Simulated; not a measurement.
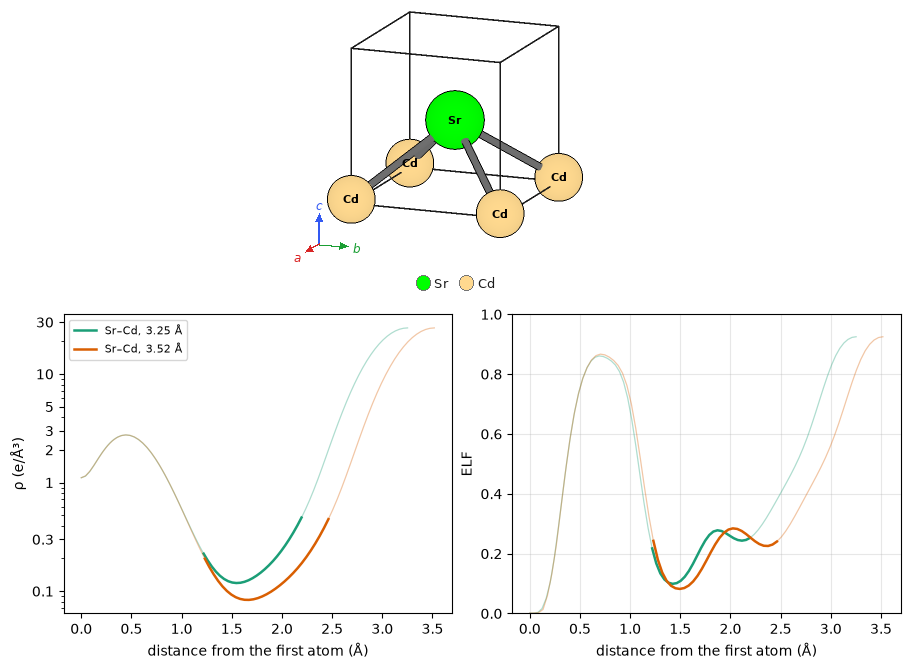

Figure. SrCd. Valence electron density and electron localisation function along straight lines between neighbouring atoms. Thin, pale parts lie inside the atomic spheres. The structure is drawn too.

Space group P4mm; changed on purpose from its base cell (mode 4 frozen in at -0.130 Å, equal normal strain along x and y +0.0000); not relaxed (largest force 0.5 eV/Å).

Level of theory: DFT LDA, scalar-relativistic, plane waves, PAW.

In a PAW calculation such maps are meaningful between the atoms, not at the nuclei.

```cif
data_structure
_symmetry_space_group_name_H-M 'P 1'
_symmetry_Int_Tables_number 1
_cell_length_a 3.9030
_cell_length_b 3.9030
_cell_length_c 3.9030
_cell_angle_alpha 90.000
_cell_angle_beta 90.000
_cell_angle_gamma 90.000
_cell_volume 59.46
loop_
_atom_site_label
_atom_site_type_symbol
_atom_site_fract_x
_atom_site_fract_y
_atom_site_fract_z
_atom_site_occupancy
Sr1 Sr 0.50000 0.50000 0.46669 1
Cd1 Cd 0.00000 0.00000 0.02596 1
```

Compare the contacts.

Answer. Sr–Cd (3.25 Å): ρ is about 0.12 e/Å³ halfway; the ELF is about 0.15 at the midpoint: no localised pair shows between them.
Sr–Cd (3.52 Å): the density is about 0.09 e/Å³ at the midpoint; the ELF is about 0.20 at the midpoint: no shared electron pair shows on this line.

Timing: the LDA single point behind this (2 atoms in its input) took 7.1 s of wall time on one thread of AMD EPYC 9R45 (Zen 5), with a peak memory of 0.5 GiB. The command was `dft run input.yaml --threads 1 --pin off --max-ram 2048MiB --backend cpu --events-out ev --progress --plain --runs-dir out`. The host was shared with other jobs. The program was a development build.
